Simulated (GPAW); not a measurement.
# The Ti L₃ edge of TiAg: what the core hole does

TiAg (space group P4/mmm, No. 123), with a = 2.902 Å and c = 4.077 Å. The absorbing Ti atom has eight Ag at 2.89 Å and four Ti at 2.90 Å as nearest neighbours. The Ti L₃ edge was computed with PBE in GPAW, from dipole transitions into the empty bands. Each line is drawn as a Gaussian of 0.9 eV full width that widens to 3.5 eV at 25 eV.

Both curves are for the same site and scaled to the same mean over the first 20 eV, so a change of the whole doesn't show. Each counts energy from its own Fermi level.

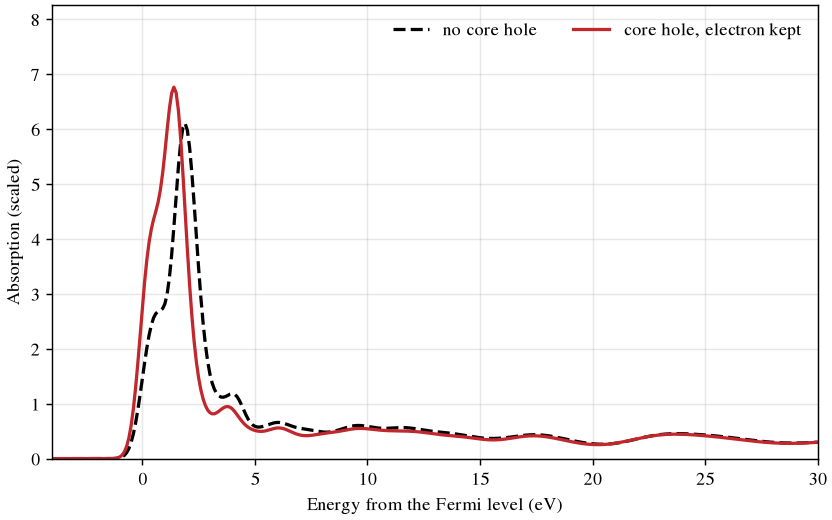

Point by point the curves differ by up to 46 % of the greatest height. A strong maximum moves from 1.9 to 1.4 eV. The L₂ edge, which follows at higher energy, isn't included. The coupling between the 2p hole and the 3d electrons, which reshapes the L edges of such metals, is left out. The holes repeat every 7.1 Å, close enough that they may still act on each other. Part of the fall towards the end of the range may be lost weight, since the method's partial waves grow incomplete there.

What the underlying runs cost (GPAW, PBE, TiAg, cutoff 430 eV), all on 4 MPI ranks of Intel Xeon 6975P-C (Granite Rapids), shared host:

| run | atoms | k-mesh | spectrum's k-mesh | empty bands | core hole | wall time |
| --- | --- | --- | --- | --- | --- | --- |
| SCF | 2 | 9×9×6 | – | – | – | 5.9 s |
| core-level spectrum | 2 | 12×12×8 | 9×9×7 | 29 | – | 17 s |
| core-level spectrum | 16 | 4×4×4 | 5×5×5 | 206 | XCH | 9.8 min |
